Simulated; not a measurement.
# Monolayer Fe3Se4: surface electronic structure, part 3 of 4

Wanted: the bands by layer, the work function or ionisation potential, and valence spectra of monolayer Fe3Se4.

DFT, LDA, plane-wave PAW, default files, scalar-relativistic.

So far, work function, upper face (eV): step 3 (relaxation) 5.57.

## 4. Layer-resolved bands, DOS and potential

The main run: bands along the zone's path, the projected DOS and the planar potential.

input.yaml reads:

```yaml
crystal:
  lattice:
    - [3.511447851, -3.0e-10, 0.0]
    - [-1.7557239252, 3.0410030432, 0.0]
    - [0.0, 0.0, 23.4405752589]
  atoms:
    - { symbol: Se, position: [0.3333333333, 0.6666666667, 0.6557759769] }
    - { symbol: Fe, position: [0.0, 0.0, 0.6034259006], spin: 3.0 }
    - { symbol: Se, position: [0.6666666667, 0.3333333333, 0.5511896277] }
    - { symbol: Fe, position: [0.0, 0.0, 0.5], spin: 3.0 }
    - { symbol: Se, position: [0.3333333333, 0.6666666667, 0.4488103723] }
    - { symbol: Fe, position: [0.0, 0.0, 0.3965740994], spin: 3.0 }
    - { symbol: Se, position: [0.6666666667, 0.3333333333, 0.3442240231] }
magnetization:
  spin_polarized: true
kpoints:
  mp_grid: { grid: [12, 12, 1] }
scf:
  occupations: { method: fermi_dirac, width: 0.05 }
  n_extra_bands: 8
hamiltonian:
  xc: lda
  pseudopotentials: { kind: paw }
output:
  forces: true
  write_potential: true
  volumetric_format: []
  dos:
    projected: true
    de: 0.05
    e_range: [-30, 12]
    method: { smearing: { sigma: 0.15, scheme: gaussian } }
  eigenstates:
    kpoints:
      - [0.33333333, 0.33333333, 0.0]
      - [0.31666667, 0.31666667, 0.0]
      - [0.3, 0.3, 0.0]
      - [0.28333333, 0.28333333, 0.0]
      - [0.26666667, 0.26666667, 0.0]
      - [0.25, 0.25, 0.0]
      # [... 40 more points ...]
      - [0.36666667, 0.26666667, 0.0]
      - [0.35, 0.3, 0.0]
    e_range: [-8.0, 4.0]
    unfold:
      supercell_matrix: [[1, 0, 0], [0, 1, 0], [0, 0, 1]]
      layers:
        axis: 3
        edges: [0.17358, 0.422692, 0.422792, 0.577207, 0.577307, 0.826419]
```

Command:

```console
$ dft run input.yaml --threads 4 --pin off --max-ram 14336MiB --backend cpu --events-out ev --progress --plain --runs-dir out
```

Numbers of over 12 decimals in the logs are rounded to 6 here.

What it wrote:

```text
[...]
Crystal: 7 atoms, lattice volume = 250.306 Å³
Basis set: ecut = 420 eV, 4861 PW (Γ)
Bands: 64, of which v1, the nominal top of the filled ones, is band 56 counted from 1 (55 counted from 0)
Symmetry: 12 space group operations
[...]
k-points: 19 of 144
[...]
Starting moments: Σ|m| = 9 μB on 3 of 7 sites
[...]
SCF iter  15: F=-34794.467739 eV  HF=-34794.467739 eV  |F-HF|=7.28e-12  |Δ(HF+E_count)|=   1.48e-9  Δρ=2.27e-7 (↑2.27e-7 ↓1.58e-7)  dr2=3.67e-10  dr2_m=9.50e-12  M=-0.000 μB ∫|m|=0.000 μB  ethr=3.34e-12  ⟨swp⟩=12.7  Hψ=18692  notcnv=0
SCF 1 converged in 15 iterations: F = -34794.467739 eV  dr2 = 3.67e-10
[...]
WARN: the starting moments were not kept: the SCF closed with an absolute magnetisation of 1.0e-5 μB, where they sum to 9 μB in size (3 sites). That is at most 0.1 of that sum. Measured as dr2_m measures the in/out step, that magnetisation stands 3.5e-11 eV from none, at or under the dr2_threshold of 1.0e-7 eV: it is no larger than a step whose dr2_m would equal this threshold. The system may hold no moment; this SCF [...]
[...]
SCF converged after 15 iterations
Magnetization: -0.0000 μB (56.0000 up, 56.0000 down)
Absolute magnetization: 0.0000 μB (∫|ρ↑−ρ↓|, with the PAW one-centre terms)
[...]
Per-site moments (μB) at R_I (Å): [(6.625746764127677e-7, 0.977538), (-3.079612231114424e-6, 0.976969), (-4.336142293746361e-8, 0.971775), (-9.46959178557718e-7, 0.971775), (-4.3361423045805013e-8, 0.971775), (-3.079612230996885e-6, 0.976969), (6.625746764244031e-7, 0.977538)]
Free energy (F): -34794.467739 eV
[...]
Internal energy: -34794.429498 eV  (E = F + TS)
E sigma→0 (E₀):  -34794.448619 eV
Entropy (-TS):   -0.038240 eV (-5.463 meV/atom)
Fermi energy:    2.943312 eV
[...]
--- Forces (eV/Å), atoms counted from 1 ---
  atom   1  Se     0.00000000     0.00000000     0.13768603
  atom   2  Fe    -0.00000000    -0.00000000     0.09462142
  atom   3  Se     0.00000000     0.00000000     0.09746976
  atom   4  Fe     0.00000000     0.00000000     0.00000000
  atom   5  Se    -0.00000000    -0.00000000    -0.09746976
  atom   6  Fe     0.00000000     0.00000000    -0.09462142
  atom   7  Se    -0.00000000    -0.00000000    -0.13768603
  max |Σ_I F_I| component: 4.63e-18 eV/Å
--- Band table (eV; the first three rows and the last of 38) ---
  k-point 0 ↑: bands = [... 52 lower, 2.4656, 2.5070, 2.5070, 2.9388, 4.0483, 4.3111, 4.3111, 5.5558, ... 4 higher]
  k-point 1 ↑: bands = [... 52 lower, 2.4420, 2.5709, 2.6432, 3.2395, 3.9960, 4.0796, 4.2727, 5.1712, ... 4 higher]
  k-point 2 ↑: bands = [... 52 lower, 2.5851, 2.6362, 2.7489, 3.4157, 3.8977, 4.0574, 4.1365, 4.5331, ... 4 higher]
  k-point 18 ↓: bands = [... 52 lower, 2.4925, 2.5360, 2.5360, 2.9314, 2.9314, 3.1770, 3.1770, 4.1243, ... 4 higher]
```

It took 33 s on 4 threads of Intel Xeon at 2.70GHz, shared host; peak memory 1.1 GiB; 2.1 min of CPU time.

Numbers from this step:

```yaml
free_energy: -34794.4677 eV
energy_at_zero_smearing: -34794.4486 eV
share_of_occupied_states_in_no_projected_shell: 0.0138 of the occupied states in the window
dos_at_the_fermi_level: 4.891 states/eV/cell
```

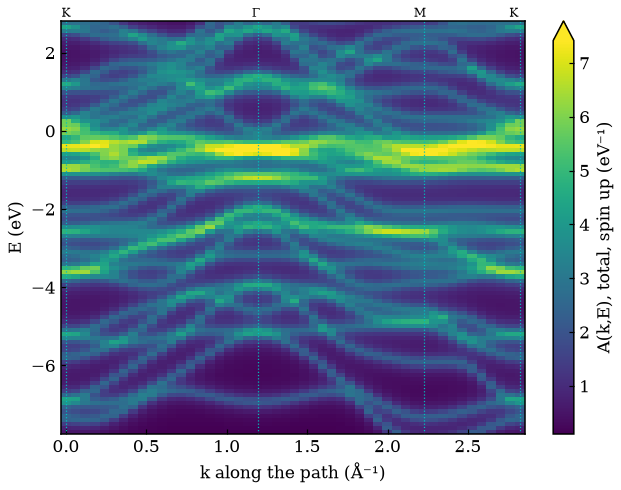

A(k,E), total, spin up over k along the path and E. Zero: Fermi level.

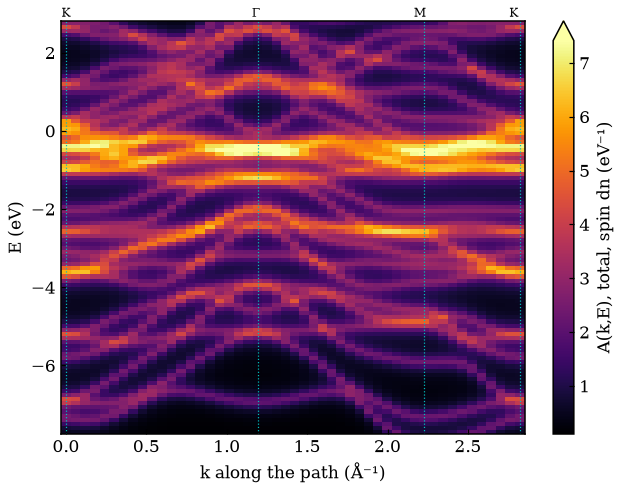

A(k,E), total, spin dn over k along the path and E. Zero: Fermi level.

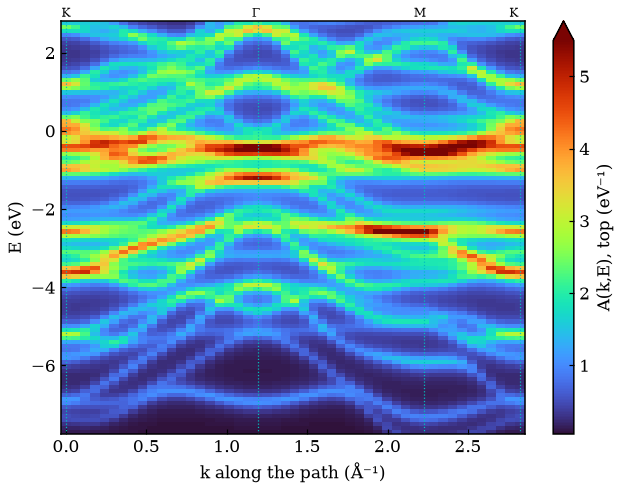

A(k,E), top over k along the path and E. Zero: Fermi level.

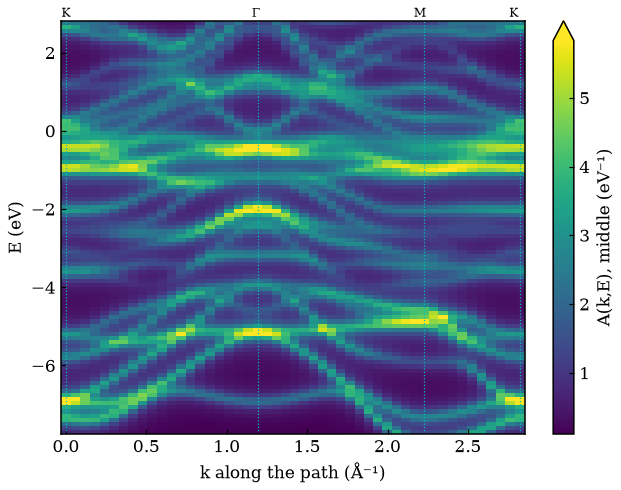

A(k,E), middle over k along the path and E. Zero: Fermi level.

Peaks of A(k,E) at the labelled points: for each region the eleven nearest the zero at most, each over 6 % of that point's highest, and the highest may be left out; weight and spread sum the levels within three half widths or 0.3 eV, so near peaks share levels. Peaks of the spectral function, the first 40 of 93 rows:

```tsv
point	weight on	E (eV)	A (1/eV)	weight near the peak	rms spread of levels (eV)
K	total	-5.2	9.054	4	0
K	total	-3.6	12.27	6	0.051
K	total	-3.1	6.175	2	0
K	total	-2.56	9.634	4	0
K	total	-2.04	5.537	2	0
K	total	-0.96	14.07	6	0.02
K	total	-0.42	15.07	10	0.201
K	total	0	12.91	12	0.264
K	total	0.2	12.14	8	0.123
K	total	1.18	9.141	4	0
K	total	2.64	8.711	4	0
K	top	-5.2	2.95	1.322	0
K	top	-3.62	4.622	2.294	0.053
K	top	-3.1	2.293	0.734	0
K	top	-2.56	4.182	1.813	0
K	top	-2.04	1.133	0.294	0
K	top	-0.96	4.096	1.739	0.021
K	top	-0.42	4.708	3.266	0.204
K	top	0	4.357	3.891	0.259
K	top	0.2	3.917	2.653	0.123
K	top	1.18	3.694	1.644	0
K	top	2.64	2.457	1.12	0
K	middle	-5.2	3.149	1.354	0
K	middle	-3.6	3.075	1.409	0.038
K	middle	-3.1	1.587	0.532	0
K	middle	-2.56	1.268	0.373	0
K	middle	-2.02	3.294	1.411	0
K	middle	-0.96	5.87	2.519	0.012
K	middle	-0.42	5.647	3.464	0.196
K	middle	0	4.194	4.214	0.273
K	middle	0.22	4.309	2.691	0.122
K	middle	1.18	1.748	0.71	0
K	middle	2.64	3.794	1.758	0
Γ	total	-4.6	5.469	2	0
Γ	total	-3.94	9.217	4	0
Γ	total	-3.18	5.293	2	0
Γ	total	-2.42	10.05	8	0.218
Γ	total	-2	10.25	8	0.218
Γ	total	-1.2	13.76	6	0.029
Γ	total	-0.46	21.99	10	0.022
```

The DOS has structure finer than the step of the table below, so its rows give means over 2 eV, whole bins alone (the curve runs from -18.4 to 3.48 eV). Peaks (eV: height): total -12.7: 7.69, -3.4: 7.15, -2.5: 11.8, -0.3: 15.6; Fe 3d -2.5: 5.63, -0.3: 12.5, 2.5: 2.97; Se 4p -5.1: 3.86, -3.4: 4.00, -2.5: 5.67, 2.5: 3.54; Se 4s -14.4: 3.64, -12.7: 6.86; Fe 4s -15.1: 0.353, -12.8: 0.254, -7.4: 0.295, -5.8: 0.286.

* holds the states left over by the projection beside any projected weight of its own. The DOS by E, zero at the Fermi level; means over each step; values in states/eV/cell:

```tsv
E (eV)	total	Fe 3d	Se 4p	Se 4s	Fe 4s	Fe 4p*
-16	0.710	0.00921	0.0304	0.483	0.183	0.00237
-14	1.76	0.0847	0.0597	1.48	0.134	0.00557
-12	1.53	0.0706	0.0420	1.36	0.0457	0.00274
-10	0	0	0	0	0	0
-8	0.906	0.104	0.650	0.0333	0.109	0.00904
-6	3.22	0.745	2.17	0.0975	0.171	0.0380
-4	4.60	1.59	2.81	0.0413	0.0785	0.0844
-2	5.26	3.21	1.80	0.0678	0.0651	0.124
0	8.26	6.55	1.37	0.0978	0.0730	0.161
2	4.61	2.20	2.09	0.128	0.0412	0.154
```

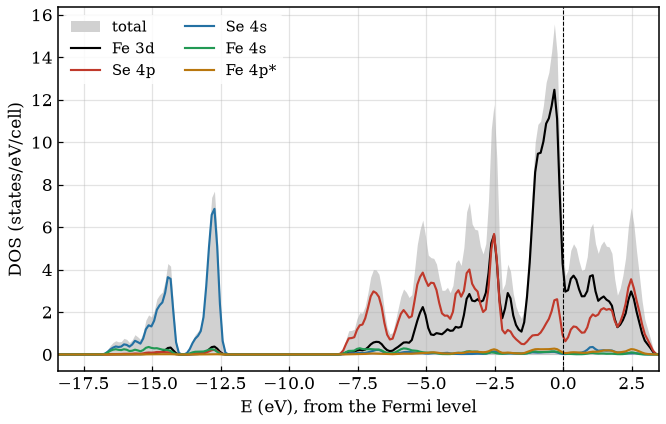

DOS, plotted against E.

This run's widths, added to any smearing of the DOS itself: Gaussian 0.3 eV, Lorentzian 0.1 eV. Table of intensity by binding energy, zero at the Fermi level; values in % of the maximum within 13 eV:

```tsv
binding energy (eV)	21.2 eV	100 eV	400 eV	1486.7 eV	5414.7 eV
0.0	23.9	36.2	36.6	24.3	5.60
2.5	96.0	40.3	51.3	60.3	20.9
5.0	53.4	12.6	21.6	39.4	16.5
7.5	16.1	2.01	4.91	14.0	7.48
10.0	0.194	0.0933	0.145	0.336	0.255
12.5	-	10.4	15.7	50.1	49.8
15.0	-	2.16	6.34	28.0	30.8
17.5	-	0.0365	0.0738	0.257	0.262
```

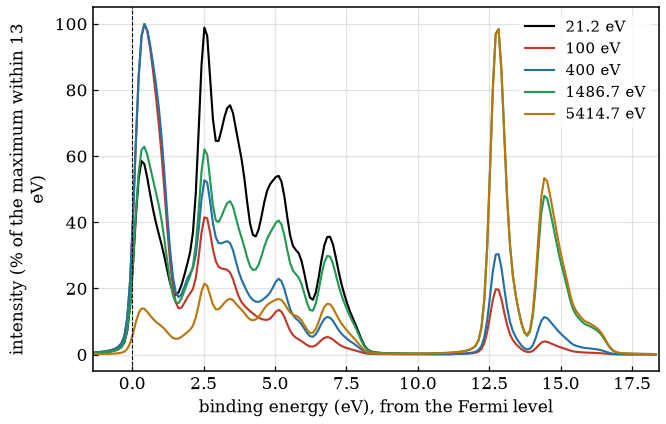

Intensity, plotted against binding energy.

Maxima picked by a test of local sharpness, so broad peaks and shoulders can be missing; peaks within 0.45 eV of a curve's cut are left out. Valence peaks, by row:

```tsv
photon energy (eV)	binding energy (eV)	height (% of the maximum within 13 eV)	main shell	its share (%)
21.2	6.9	35.9	Se 4p	97.16
21.2	5.1	54.14	Se 4p	94.45
21.2	3.4	75.51	Se 4p	93.61
21.2	2.55	100	Se 4p	91.83
21.2	0.35	58.93	Se 4p	66.59
100	12.75	20.13	Se 4s	85.54
100	6.85	5.29	Fe 3d	80.59
100	5.15	13.51	Fe 3d	91.74
100	2.55	42.08	Fe 3d	93.09
100	0.45	100	Fe 3d	98.8
400	14.45	11.4	Se 4s	80.8
400	12.8	30.96	Se 4s	90.04
400	6.85	11.43	Se 4p	52.16
400	5.15	22.95	Fe 3d	60.25
400	3.35	34.28	Fe 3d	65.12
400	2.55	53.37	Fe 3d	70.32
400	0.45	100	Fe 3d	93.19
1487	14.45	48.41	Se 4s	94.44
1487	12.8	100	Se 4s	96.48
1487	6.85	30.03	Se 4p	79.19
1487	5.1	40.55	Se 4p	79.88
1487	3.4	46.48	Se 4p	76.53
1487	2.55	62.7	Se 4p	69.59
1487	0.4	63.17	Fe 3d	64.14
5415	14.45	53.81	Se 4s	97.47
5415	12.8	100	Se 4s	98.36
5415	6.85	15.46	Se 4p	70.76
5415	5.15	16.83	Se 4p	86.35
5415	3.45	16.86	Se 4p	89.29
5415	2.55	21.64	Se 4p	83.27
5415	0.35	14.06	Se 4p	62.02
```

From the Fermi level. Table of planar mean, electrostatic potential by z:

```tsv
z (Å)	planar mean, electrostatic potential (eV)
0.0	5.57
2.5	5.57
5.0	5.57
7.5	-1.67
10.0	-7.55
12.5	-7.13
15.0	-5.43
17.5	5.48
20.0	5.57
22.5	5.57
```

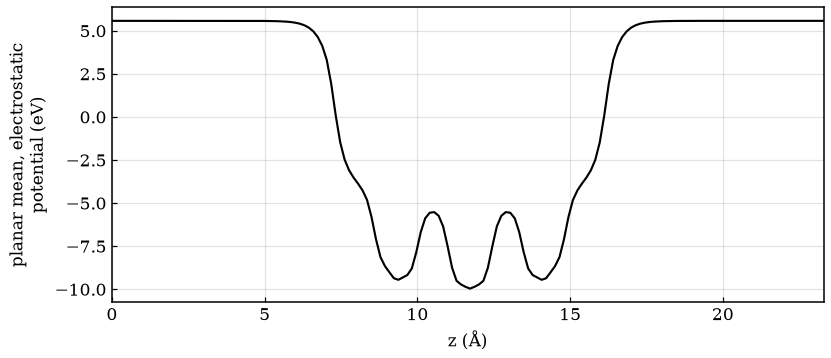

Planar mean, electrostatic potential against z.

The intensity has structure finer than the step of the table below, so its rows give means over 2 eV, whole bins alone (the curve runs from -18.4 to 1.38 eV). Peaks (eV: height): Se K-beta valence -3.6: 100.0; Se K-beta valence, E along x -4.5: 104; Se K-beta valence, E along y -4.5: 104; Se K-beta valence, E along z -3.2: 99.9; Se L3-N1 -14.5: 73.9, -12.8: 99.9.

Shapes are the site's partial DOS without matrix elements, which overweights lines from ligand s bands. Table of intensity by emission energy less the core level's binding energy, zero at the Fermi level; means over each step; values in % of the unpolarised maximum:

```tsv
emission energy less the core level's binding energy (eV)	Se K-beta valence	Se K-beta valence, E along x	Se K-beta valence, E along y	Se K-beta valence, E along z	Se L3-N1	Fe L-alpha
-16	3.58	3.37	3.37	3.98	28.8	0.253
-14	5.44	5.07	5.07	6.18	67.5	1.08
-12	7.06	6.97	6.97	7.25	46.8	0.813
-10	12.7	13.2	13.2	11.7	5.18	0.305
-8	39.2	40.9	40.9	35.7	3.64	1.78
-6	79.4	82.9	82.9	72.3	4.62	8.35
-4	98.5	101	101	92.9	2.94	19.2
-2	74.8	70.2	70.2	84.1	3.28	38.1
0	37.4	32.7	32.7	46.5	2.28	49.9
```

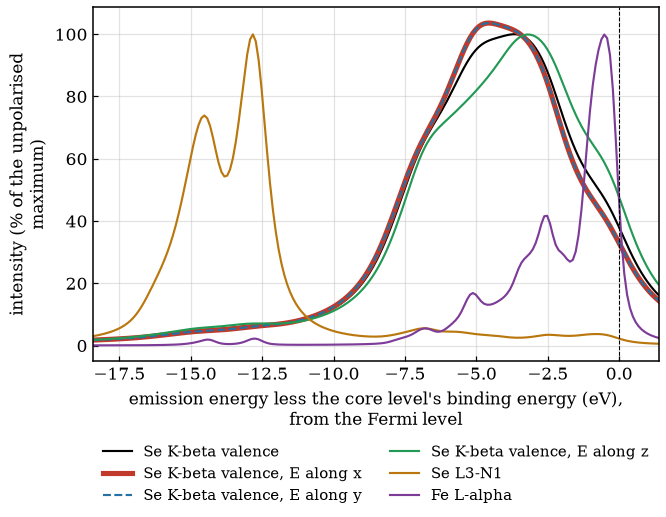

Intensity against emission energy less the core level's binding energy.

Shapes are the site's partial DOS without matrix elements, which overweights lines from ligand s bands. Emission peaks, by row:

```tsv
line	energy (eV)	height (%)
Se K-beta valence	-3.65	100
Se K-beta valence, E along x	-4.55	103.6
Se K-beta valence, E along y	-4.55	103.6
Se K-beta valence, E along z	-3.2	99.91
Se L3-N1	-14.55	73.89
Se L3-N1	-12.85	100
Se L3-N1	-6.85	5.544
Fe L-alpha	-6.8	5.542
Fe L-alpha	-5.15	16.87
Fe L-alpha	-2.55	41.99
Fe L-alpha	-0.5	100
```

Broadened DOS, unweighted empty DOS against E, zero at the Fermi level; read off at these points:

```tsv
E (eV)	broadened DOS, unweighted empty DOS (states/eV/cell)
-0.93	3.4e-5
-0.62	0.00743
-0.33	0.265
-0.03	1.91
0.28	4.10
0.57	4.56
0.88	4.90
1.07	5.25
1.18	5.28
1.38	5.16
1.68	4.64
1.98	3.89
2.27	4.73
2.48	5.25
2.58	5.03
2.88	2.91
```

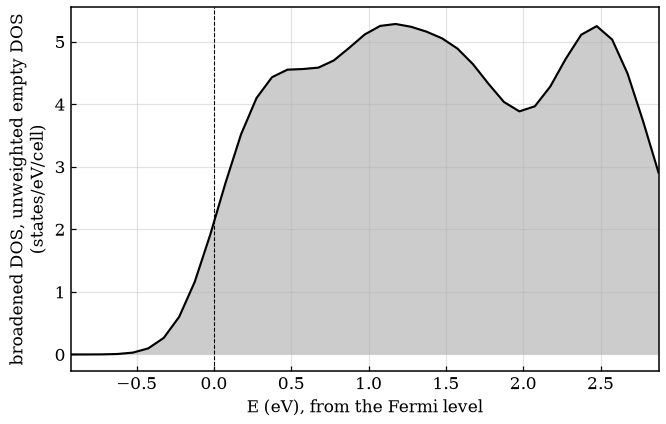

Broadened DOS, unweighted empty DOS, plotted against E.

The spectra weight each projected shell by its atomic cross section (Dirac–Hartree–Slater) and angular factor, for linear light with the analyser at 0° from the polarisation. Broadening, on top of any smearing of the DOS itself: a Gaussian of 0.3 eV and a Lorentzian of 0.1 eV plus 0 times the binding energy (full widths), Fermi edge at 20 K. Each atom is damped by exp[−depth/(λ cos θ)], θ = 75° from the normal, λ from the universal curve. Curves are cut 10 eV under the photon energy, above any shell that the free atom's threshold puts out of reach, or at the lower edge of the window: 11.2 eV at 21.2 eV, 18.4 eV at 100 eV, 18.4 eV at 400 eV, 18.4 eV at 1486.7 eV and 18.4 eV at 5414.7 eV. A star in tables and legends marks shells that hold the states left over by the projection (1.4 % of the filled ones), a stand-in for orbitals that the files don't project on. Dipole terms alone, which is rough above 3 keV; no background, satellites or final-state effects.

How the area divides among the shells (%):

```tsv
shell	21.2 eV	100 eV	400 eV	1486.7 eV	5414.7 eV
Se 4s	0.0	7.8	12.2	33.5	61.8
Se 4p	88.3	3.2	18.7	43.0	32.1
Fe 4s	0.1	0.4	0.8	2.2	3.5
Fe 3d	11.5	88.6	68.2	21.1	2.5
```

Cross sections used, in Mb an electron:

```tsv
shell	21.2 eV	100 eV	400 eV	1486.7 eV	5414.7 eV
Se 4s	-	0.065	0.0099	0.0011	8.1e-5
Se 4p	2.0	0.027	0.0076	6.9e-4	2.4e-5
Fe 4s	0.051	0.026	0.0034	3.2e-4	2.0e-5
Fe 3d	0.89	0.76	0.031	3.9e-4	2.3e-6
```

Regions along c: top from 13.5 to 19.4 Å, middle from 9.9 to 13.5 Å.

States with weight above 0.08 nearest the zero at K of the zone, within the window kept, -8.0 to 2.8 eV (levels that the program groups as degenerate share a row):

```tsv
E (eV)	weight, total	weight, top	weight, middle	spin
-0.95	2.00	0.42	1.16	down
-0.95	2.00	0.42	1.16	up
-0.45	1.00	0.31	0.37	down
-0.45	1.00	0.31	0.37	up
-0.41	2.00	0.62	0.76	down
-0.41	2.00	0.62	0.76	up
-0.01	2.00	0.70	0.60	down
-0.01	2.00	0.70	0.60	up
0.23	2.00	0.63	0.75	down
0.23	2.00	0.63	0.75	up
```

States with weight above 0.08 nearest the zero at Γ of the zone, within the window kept, -8.0 to 2.8 eV (levels that the program groups as degenerate share a row):

```tsv
E (eV)	weight, total	weight, top	weight, middle	spin
-0.49	1.00	0.40	0.20	down
-0.49	1.00	0.40	0.20	up
-0.48	2.00	0.63	0.74	down
-0.48	2.00	0.63	0.74	up
-0.44	2.00	0.61	0.77	down
-0.44	2.00	0.61	0.77	up
-0.01	1.00	0.27	0.47	down
-0.01	1.00	0.27	0.47	up
1.10	1.00	0.29	0.42	down
1.10	1.00	0.29	0.42	up
```

The largest force component on a free atom is 0.138 eV/Å. The relaxation held a dispersion term that this run leaves out, so the two needn't agree; the term doesn't enter the levels. The starting moments died away, so the state found is non-magnetic. At the Fermi level the DOS is 4.89 states/eV a cell, and on the broadened curves Fe 3d holds 80 % of the total there.

(Part 3 of 4 ends here.)

[Logs are printed without paths, hosts, clocks, repeated set-up lines and the standing remarks that a program may print on its own settings, such as how far it seeks lower states.]

[Hosts, paths, dates, database ids (printed as entryN), source tags and the programs' standing remarks are cut or masked in the printed files.]

[Maps of the electrostatic potential energy from the program leave out the sawtooth potential of an applied field or a dipole correction, so their vacuum need not be flat; work functions include it.]
